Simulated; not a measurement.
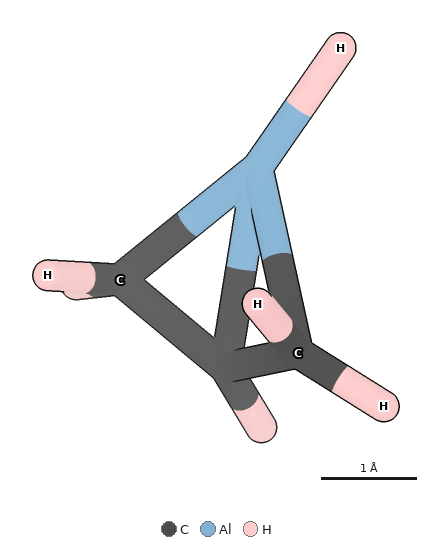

The structure as given in the input (stick view, seen at a tilt). Sticks mark near contacts.

## Run report: C$_{3}$H$_{6}$Al (charge +1), single-point calculation

The run: single-point calculation of C$_{3}$H$_{6}$Al, charge +1. Method and program: RKS r2SCAN-D4/def2-TZVPP.

The geometry comes from this level: PBE0-D4/def2-TZVP.

**Input**
```yaml
crystal:
  periodic: [false, false, false]
  atoms:
    - {symbol: C, position_ang: [-0.759792, 0.319803, -1.135296]}
    - {symbol: C, position_ang: [-0.198179, -0.834077, -0.657450]}
    - {symbol: C, position_ang: [1.146969, -0.806015, -0.057105]}
    - {symbol: Al, position_ang: [0.265154, 0.736797, 0.732987]}
    - {symbol: H, position_ang: [-1.785474, 0.389312, -1.471629]}
    - {symbol: H, position_ang: [-0.105725, 1.153585, -1.451788]}
    - {symbol: H, position_ang: [-0.842955, -1.694033, -0.481709]}
    - {symbol: H, position_ang: [1.470803, -1.696846, 0.467781]}
    - {symbol: H, position_ang: [1.926679, -0.417921, -0.721231]}
    - {symbol: H, position_ang: [-0.073621, 1.939474, 1.654138]}
basis:
  gaussian: {orbitals: def2-TZVPP}
total_charge: 1
hamiltonian: {xc: r2scan, dispersion: d4}
```

Machine: 2 CPU threads, shared host.

Run as:
```bash
dft run in.yaml --threads 2 --pin off --events-out ev --progress --plain --max-ram 4352MiB
```

**What the program printed**
```
Functional definition: r2SCAN
  name "r2SCAN"
  cite "Furness, Kaplan, Ning, Perdew & Sun, J. Phys. Chem. Lett. 11, 8208 (2020) doi:10.1021/acs.jpclett.0c02405"
  cite "Furness, Kaplan, Ning, Perdew & Sun, J. Phys. Chem. Lett. 11, 9248 (2020) doi:10.1021/acs.jpclett.0c03077"
  parent r2scan
  parameter k0 = 0.174
  parameter k1 = 0.065
  parameter a1 = 4.9479
  exchange = r2scan_x(k0 = k0, k1 = k1, a1 = a1)
  correlation = r2scan_c
1163 factors; their error is unknown
mean field evaluation 1: about -9774.2452 eV, gradient 9.4e1 eV
mean field evaluation 2: about -9639.6844 eV, gradient 2.0e2 eV
mean field evaluation 4: about -9794.3075 eV, gradient 2.7e1 eV
mean field evaluation 8: about -9796.2034 eV, gradient 2.3e-1 eV
mean field evaluation 16: about -9796.1819 eV, gradient 1.1e-3 eV
mean field -9796.18189713 eV, -360.0030446289 hartree, gradient 4.8e-5 eV, S^2 0.000000; 0 other end points of the search recorded, 0 dependent functions left out
reference -9796.18191000 eV, -360.0030451018 hartree; 18, 18 occupied and 201, 201 virtual orbitals, 1163 factors
Total energy: -9796.21658224 eV, -360.0043192833 hartree
```

**Key numbers**

| quantity | value |
| --- | --- |
| outcome | converged |
| total energy | −9796.2166 eV |
| mean-field energy | −9796.1819 eV |
| dispersion energy | −0.0347 eV |
| SCF solution under orbital rotations | stable |
| wall time | 3.4 s (CPU time 6.5 s) |
| peak memory | 0.28 GiB |

Hardware used: 2 threads of Intel Xeon at 2.3 GHz. The machine was shared, and the program was a development build.
